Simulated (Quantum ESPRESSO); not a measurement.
# Monolayer P, strain +4 %: surface electronic structure, part 2 of 5

Wanted: the bands by layer, the work function or ionisation potential, and valence spectra of monolayer P, strain +4 %.

Quantum ESPRESSO 7.5; DFT, PBEsol, plane waves, ultrasoft GBRV pseudopotentials, scalar-relativistic.

So far, gap on the k-mesh (eV): step 2 (relaxation) 0.925.

## (3) Self-consistent run

The self-consistent run comes first.

Input file scf.in:

```
&control
  calculation = 'scf'
  prefix = 'pes'
  outdir = './tmp'
  pseudo_dir = './pp'
  tprnfor = .true.
/
&system
  ibrav = 0
  nat = 4
  ntyp = 1
  ecutwfc = 40.0
  ecutrho = 200.0
  occupations = 'smearing'
  nbnd = 18
  smearing = 'fd'
  degauss = 0.00147
/
&electrons
  conv_thr = 2.4e-08
  mixing_beta = 0.3
  electron_maxstep = 120
  mixing_mode = 'local-TF'
/
ATOMIC_SPECIES
P 30.9738 p_pbesol_v1.5.uspp.F.UPF
CELL_PARAMETERS angstrom
 4.554472130 0.000000000 0.000000000
 0.000000000 3.449056200 0.000000000
 0.000000000 0.000000000 17.130767890
ATOMIC_POSITIONS crystal
P 0.410635640 0.000000000 0.560776590
P 0.089364360 0.500000000 0.560776590
P 0.910635640 0.500000000 0.439223410
P 0.589364360 0.000000000 0.439223410
K_POINTS automatic
6 8 1 0 0 0
```

Launch:

```console
$ OMP_NUM_THREADS=1 mpirun -n 4 pw.x -nk 4 -in scf.in > scf.out
```

The log of the run:

```text
[banner, memory and clock lines left out]
Program PWSCF v.7.5 starts

          URL

     Message from routine setup:
     using ibrav=0 with symmetry is DISCOURAGED, use correct ibrav instead

     G-vector sticks info

     bravais-lattice index     =            0
     lattice parameter (alat)  =       8.6067  a.u.
     unit-cell volume          =    1815.9829 (a.u.)^3
     number of atoms/cell      =            4
     number of atomic types    =            1
     number of electrons       =        20.00
     number of Kohn-Sham states=           18
     kinetic-energy cutoff     =      40.0000  Ry
     charge density cutoff     =     200.0000  Ry
     scf convergence threshold =      2.4E-08
     mixing beta               =       0.3000
     number of iterations used =            8  local-TF  mixing
     Exchange-correlation= SLA  PW   PSX  PSC
                           (   1   4  10   8   0   0   0)

     celldm(1)=   8.606705  celldm(2)=   0.000000  celldm(3)=   0.000000
     celldm(4)=   0.000000  celldm(5)=   0.000000  celldm(6)=   0.000000

     crystal axes: (cart. coord. in units of alat)
               a(1) = (   1.000000   0.000000   0.000000 )
               a(2) = (   0.000000   0.757290   0.000000 )
               a(3) = (   0.000000   0.000000   3.761307 )

     reciprocal axes: (cart. coord. in units 2 pi/alat)
               b(1) = (  1.000000  0.000000  0.000000 )
               b(2) = (  0.000000  1.320498  0.000000 )
               b(3) = (  0.000000  0.000000  0.265865 )

     PseudoPot. # 1 for P  read from file:
     ./pp/p_pbesol_v1.5.uspp.F.UPF
     Pseudo is Ultrasoft + core correction, Zval =  5.0
     Generated by new atomic code, or converted to UPF format
     Using radial grid of  903 points,  6 beta functions with:
                l(1) =   0
                l(2) =   0
                l(3) =   1
                l(4) =   1
                l(5) =   2
                l(6) =   2
     Q(r) pseudized with  8 coefficients,  rinner =    1.300   1.300   1.300
                                                       1.300   1.300

     atomic species   valence    mass     pseudopotential
     P                 5.00    30.97380     P ( 1.00)

      8 Sym. Ops., with inversion, found ( 4 have fractional translation)

   Cartesian axes

     site n.     atom                  positions (alat units)
         1        P      tau(   1) = (   0.4106356   0.0000000   2.1092529  )
         2        P      tau(   2) = (   0.0893644   0.3786450   2.1092529  )
         3        P      tau(   3) = (   0.9106356   0.3786450   1.6520541  )
         4        P      tau(   4) = (   0.5893644   0.0000000   1.6520541  )

     number of k points=    20  Fermi-Dirac smearing, width (Ry)=  0.0015
                       cart. coord. in units 2pi/alat
        k(    1) = (   0.0000000   0.0000000   0.0000000), wk =   0.0416667
        k(    2) = (   0.0000000   0.1650623   0.0000000), wk =   0.0833333
        k(    3) = (   0.0000000   0.3301245   0.0000000), wk =   0.0833333
        k(    4) = (   0.0000000   0.4951868   0.0000000), wk =   0.0833333
        k(    5) = (   0.0000000  -0.6602490   0.0000000), wk =   0.0416667
        k(    6) = (   0.1666667   0.0000000   0.0000000), wk =   0.0833333
        k(    7) = (   0.1666667   0.1650623   0.0000000), wk =   0.1666667
        k(    8) = (   0.1666667   0.3301245   0.0000000), wk =   0.1666667
        k(    9) = (   0.1666667   0.4951868   0.0000000), wk =   0.1666667
        k(   10) = (   0.1666667  -0.6602490   0.0000000), wk =   0.0833333
        k(   11) = (   0.3333333   0.0000000   0.0000000), wk =   0.0833333
        k(   12) = (   0.3333333   0.1650623   0.0000000), wk =   0.1666667
        k(   13) = (   0.3333333   0.3301245   0.0000000), wk =   0.1666667
        k(   14) = (   0.3333333   0.4951868   0.0000000), wk =   0.1666667
        k(   15) = (   0.3333333  -0.6602490   0.0000000), wk =   0.0833333
        k(   16) = (  -0.5000000   0.0000000   0.0000000), wk =   0.0416667
        k(   17) = (  -0.5000000   0.1650623   0.0000000), wk =   0.0833333
        k(   18) = (  -0.5000000   0.3301245   0.0000000), wk =   0.0833333
        k(   19) = (  -0.5000000   0.4951868   0.0000000), wk =   0.0833333
        k(   20) = (  -0.5000000  -0.6602490   0.0000000), wk =   0.0416667

     Dense  grid:    86839 G-vectors     FFT dimensions: (  40,  30, 150)

     Smooth grid:    62091 G-vectors     FFT dimensions: (  36,  30, 135)

     Initial potential from superposition of free atoms

     starting charge      19.9994, renormalised to      20.0000

     negative rho (up, down):  1.138E-04 0.000E+00
     Starting wfcs are   16 randomized atomic wfcs +    2 random wfcs

     per-process dynamical memory:    63.1 Mb

     Self-consistent Calculation

     iteration #  1     ecut=    40.00 Ry     beta= 0.30
     Davidson diagonalization with overlap
     ethr =  1.00E-02,  avg # of iterations =  5.3

     Threshold (ethr) on eigenvalues was too large:
     Diagonalizing with lowered threshold

     Davidson diagonalization with overlap
     ethr =  2.87E-04,  avg # of iterations =  3.4

     negative rho (up, down):  6.160E-06 0.000E+00

     total energy              =     -61.89607073 Ry
     estimated scf accuracy    <       0.05801539 Ry

     iteration #  2     ecut=    40.00 Ry     beta= 0.30
     Davidson diagonalization with overlap
     ethr =  2.90E-04,  avg # of iterations =  1.2

     total energy              =     -61.88594182 Ry
     estimated scf accuracy    <       0.03575829 Ry

     iteration #  3     ecut=    40.00 Ry     beta= 0.30
     Davidson diagonalization with overlap
     ethr =  1.79E-04,  avg # of iterations =  3.4

     total energy              =     -61.88748804 Ry
     estimated scf accuracy    <       0.00129482 Ry

     iteration #  4     ecut=    40.00 Ry     beta= 0.30
     Davidson diagonalization with overlap
     ethr =  6.47E-06,  avg # of iterations =  6.3

     total energy              =     -61.88743385 Ry
     estimated scf accuracy    <       0.00083502 Ry

     iteration #  5     ecut=    40.00 Ry     beta= 0.30
     Davidson diagonalization with overlap
     ethr =  4.18E-06,  avg # of iterations =  5.0

     total energy              =     -61.88745730 Ry
     estimated scf accuracy    <       0.00027211 Ry

     iteration #  6     ecut=    40.00 Ry     beta= 0.30
     Davidson diagonalization with overlap
     ethr =  1.36E-06,  avg # of iterations =  4.8

     negative rho (up, down):  7.780E-06 0.000E+00

     total energy              =     -61.88749477 Ry
     estimated scf accuracy    <       0.00019477 Ry

     iteration #  7     ecut=    40.00 Ry     beta= 0.30
     Davidson diagonalization with overlap
     ethr =  9.74E-07,  avg # of iterations =  4.8

     negative rho (up, down):  1.037E-04 0.000E+00

     total energy              =     -61.88753262 Ry
     estimated scf accuracy    <       0.00003752 Ry

     iteration #  8     ecut=    40.00 Ry     beta= 0.30
     Davidson diagonalization with overlap
     ethr =  1.88E-07,  avg # of iterations =  4.6

     negative rho (up, down):  3.746E-04 0.000E+00

     total energy              =     -61.88761398 Ry
     estimated scf accuracy    <       0.00002658 Ry

     iteration #  9     ecut=    40.00 Ry     beta= 0.30
     Davidson diagonalization with overlap
     ethr =  1.33E-07,  avg # of iterations =  5.8

     negative rho (up, down):  2.711E-04 0.000E+00

     total energy              =     -61.88762029 Ry
     estimated scf accuracy    <       0.00000189 Ry

     iteration # 10     ecut=    40.00 Ry     beta= 0.30
     Davidson diagonalization with overlap
     ethr =  9.43E-09,  avg # of iterations =  4.2

     negative rho (up, down):  2.797E-04 0.000E+00

     total energy              =     -61.88762225 Ry
     estimated scf accuracy    <       0.00000047 Ry

     iteration # 11     ecut=    40.00 Ry     beta= 0.30
     Davidson diagonalization with overlap
     ethr =  2.34E-09,  avg # of iterations =  2.3

     negative rho (up, down):  2.905E-04 0.000E+00

     End of self-consistent calculation

          k = 0.0000 0.0000 0.0000 (  7765 PWs)   bands (ev):

   -16.4539 -13.7975 -10.8617  -7.1479  -6.1799  -6.0057  -5.5217  -3.7918
    -3.0614  -1.6180  -0.6936  -0.4944   0.2729   1.1999   2.9199   2.9504
     4.0031   4.0661

          k = 0.0000 0.1651 0.0000 (  7783 PWs)   bands (ev):

   -16.2865 -13.6208 -11.0159  -7.0258  -6.5688  -6.1877  -5.8589  -4.3441
    -3.0327  -1.7127  -0.3387   0.4613   0.5229   1.3660   3.0504   3.1105
     3.3530   3.7812

          k = 0.0000 0.3301 0.0000 (  7783 PWs)   bands (ev):

   -15.7902 -13.0932 -11.6256  -7.9144  -6.9083  -6.7012  -5.4394  -4.5170
    -3.1561  -2.1628  -0.4180   0.0958   1.3411   1.8335   2.6377   3.6745
     3.7106   3.7490

          k = 0.0000 0.4952 0.0000 (  7749 PWs)   bands (ev):

   -14.9852 -12.7106 -12.2232  -9.5525  -6.8955  -6.3756  -4.8380  -4.2887
    -3.6218  -2.9229  -0.3038   0.1024   0.2171   1.1991   1.7249   3.1699
     4.5556   4.6991

          k = 0.0000-0.6602 0.0000 (  7758 PWs)   bands (ev):

   -13.9200 -13.9200 -11.0291 -11.0291  -6.4910  -6.4910  -4.3246  -4.3246
    -3.6077  -3.6077  -0.3177  -0.3177   0.5537   0.5537   2.0812   2.0812
     5.0735   5.0735

          k = 0.1667 0.0000 0.0000 (  7781 PWs)   bands (ev):

   -16.3145 -14.0111 -10.8459  -7.8558  -5.8023  -5.5075  -5.4106  -3.8944
    -2.5606  -2.3467  -0.5608  -0.0517   0.1665   1.1042   3.1148   3.2748
     3.3602   3.7181

          k = 0.1667 0.1651 0.0000 (  7768 PWs)   bands (ev):

   -16.1483 -13.8449 -10.9396  -7.8429  -6.3942  -6.0024  -5.0784  -4.5882
    -2.6831  -2.3508   0.2080   0.4975   0.6402   1.2709   2.4938   3.3016
     3.3624   3.7783

          k = 0.1667 0.3301 0.0000 (  7771 PWs)   bands (ev):

   -15.6565 -13.3713 -11.3882  -8.3256  -7.2069  -6.5419  -4.8146  -4.7579
    -3.1990  -2.4981   0.1908   0.4146   0.9844   1.9069   3.1737   3.4953
     3.4958   3.8797

          k = 0.1667 0.4952 0.0000 (  7758 PWs)   bands (ev):

[...]
4.2273   4.7446

          k = 0.1667-0.6602 0.0000 (  7732 PWs)   bands (ev):

[...]
4.7311   4.7311

          k = 0.3333 0.0000 0.0000 (  7767 PWs)   bands (ev):

[...]
3.6842   4.0812

          k = 0.3333 0.1651 0.0000 (  7769 PWs)   bands (ev):

[...]
3.8777   4.0274

          k = 0.3333 0.3301 0.0000 (  7743 PWs)   bands (ev):

[...]
3.7500   4.4463

          k = 0.3333 0.4952 0.0000 (  7739 PWs)   bands (ev):

[...]
4.7290   5.1057

          k = 0.3333-0.6602 0.0000 (  7716 PWs)   bands (ev):

[...]
4.5641   4.5641

          k =-0.5000 0.0000 0.0000 (  7798 PWs)   bands (ev):

[...]
4.5154   4.5154

          k =-0.5000 0.1651 0.0000 (  7794 PWs)   bands (ev):

   -15.1370 -15.1370  -9.9020  -9.9020  -5.8002  -5.8002  -4.3650  -4.3650
    -2.7410  -2.7410   0.4636   0.4636   1.6233   1.6233   2.2767   2.2767
     4.7384   4.7384

          k =-0.5000 0.3301 0.0000 (  7770 PWs)   bands (ev):

   -14.6803 -14.6803 -10.0541 -10.0541  -7.0521  -7.0521  -4.4552  -4.4552
    -3.0465  -3.0465   0.9777   0.9777   1.9893   1.9893   3.4139   3.4139
     4.4390   4.4390

          k =-0.5000 0.4952 0.0000 (  7718 PWs)   bands (ev):

   -14.0132 -14.0132 -10.8097 -10.8097  -7.1494  -7.1494  -5.3035  -5.3035
    -2.9445  -2.9445   1.1087   1.1087   1.8341   1.8341   4.0183   4.0184
     4.9660   4.9660

          k =-0.5000-0.6602 0.0000 (  7704 PWs)   bands (ev):

   -13.5657 -13.5657 -11.3932 -11.3932  -6.4956  -6.4956  -6.2726  -6.2726
    -2.7534  -2.7534   0.7839   0.7839   2.2580   2.2580   3.7935   3.7935
     4.7122   4.7122

     the Fermi energy is    -1.2135 ev

!    total energy              =     -61.88762237 Ry
     estimated scf accuracy    <       0.00000002 Ry
     smearing contrib. (-TS)   =      -0.00000000 Ry
     internal energy E=F+TS    =     -61.88762237 Ry

     The total energy is F=E-TS. E is the sum of the following terms:
     one-electron contribution =    -270.18080807 Ry
     hartree contribution      =     138.51693008 Ry
     xc contribution           =     -23.29480195 Ry
     ewald contribution        =      93.07105757 Ry

     convergence has been achieved in  11 iterations

     negative rho (up, down):  2.905E-04 0.000E+00

     Forces acting on atoms (cartesian axes, Ry/au):

     atom    1 type  1   force =     0.00069361   -0.00000000    0.00091533
     atom    2 type  1   force =    -0.00069361   -0.00000000    0.00091533
     atom    3 type  1   force =     0.00069361   -0.00000000   -0.00091533
     atom    4 type  1   force =    -0.00069361    0.00000000   -0.00091533

     Total force =     0.002297     Total SCF correction =     0.000219

     XML data file, charge density, pseudopotentials, collected wavefunctions

                                        0.00s GPU  (     320 calls)
```

It took 26 s on 4 MPI ranks of Intel Xeon at 2.70GHz, shared host.

This step gave:

| Property | Result |
| --- | --- |
| free energy | -842.0240 eV |
| Fermi energy | -1.214 eV |
| gap on the k-mesh | 0.9244 eV |

## (4) Planar potential and vacuum level

pp.x writes the bare plus Hartree potential and average.x takes its planar mean, whose flat part in the vacuum is the vacuum level.

Input file pp.in:

```
&inputpp
  prefix = 'pes'
  outdir = './tmp'
  filplot = 'v.dat'
  plot_num = 11
/
```

Input file average.in:

```
1
v.dat
1.0
400
3
3.779
```

Launch:

```console
$ OMP_NUM_THREADS=1 pp.x -in pp.in > pp.out
$ OMP_NUM_THREADS=1 average.x < average.in > average.out
```

The log of the run:

```text
[banner, memory and clock lines left out]
Program POST-PROC v.7.5 starts

          URL

     ./tmp/pes.save/

     IMPORTANT: XC functional enforced from input :
     Exchange-correlation= PBESOL
                           (   1   4  10   8   0   0   0)
     Any further DFT definition will be discarded
     Please, verify this is what you really want

     G-vector sticks info

     negative rho (up, down):  2.905E-04 0.000E+00

     Calling punch_plot, plot_num =  11
     Writing data to file  v.dat
     Message from routine chdens:
     namelist plot not found or invalid, exiting
```

Elapsed: 3.5 s, on 1 MPI rank.

Numbers from this step:

```
ionisation potential, upper face                                    : 5.051 eV
upper vacuum level less the lowest empty level (Kohn–Sham affinity) : 4.127 eV
ionisation potential, lower face                                    : 5.051 eV
```

From the valence-band maximum. Planar mean, electrostatic potential against z:

```
z (Å)  planar mean, electrostatic potential (eV)
    0                                       5.05
    2                                       5.05
    4                                       5.05
    6                                       4.45
    8                                      -8.03
   10                                      -9.50
   12                                       5.01
   14                                       5.05
   16                                       5.05
```

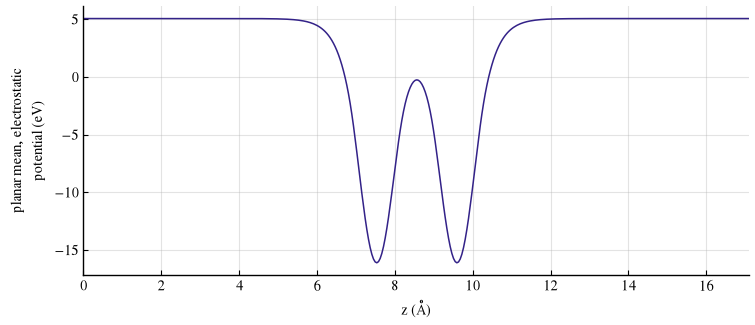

Planar mean, electrostatic potential, plotted against z.

(Part 2 of 5 ends here.)

[Logs are printed without paths, hosts, clocks, repeated set-up lines and the standing remarks that a program may print on its own settings, such as how far it seeks lower states.]

[Hosts, paths, dates, database ids (printed as entryN), source tags and the programs' standing remarks are cut or masked in the printed files.]

[Maps of the electrostatic potential energy from the unnamed code leave out the sawtooth potential of an applied field or a dipole correction, so their vacuum need not be flat; work functions include it.]
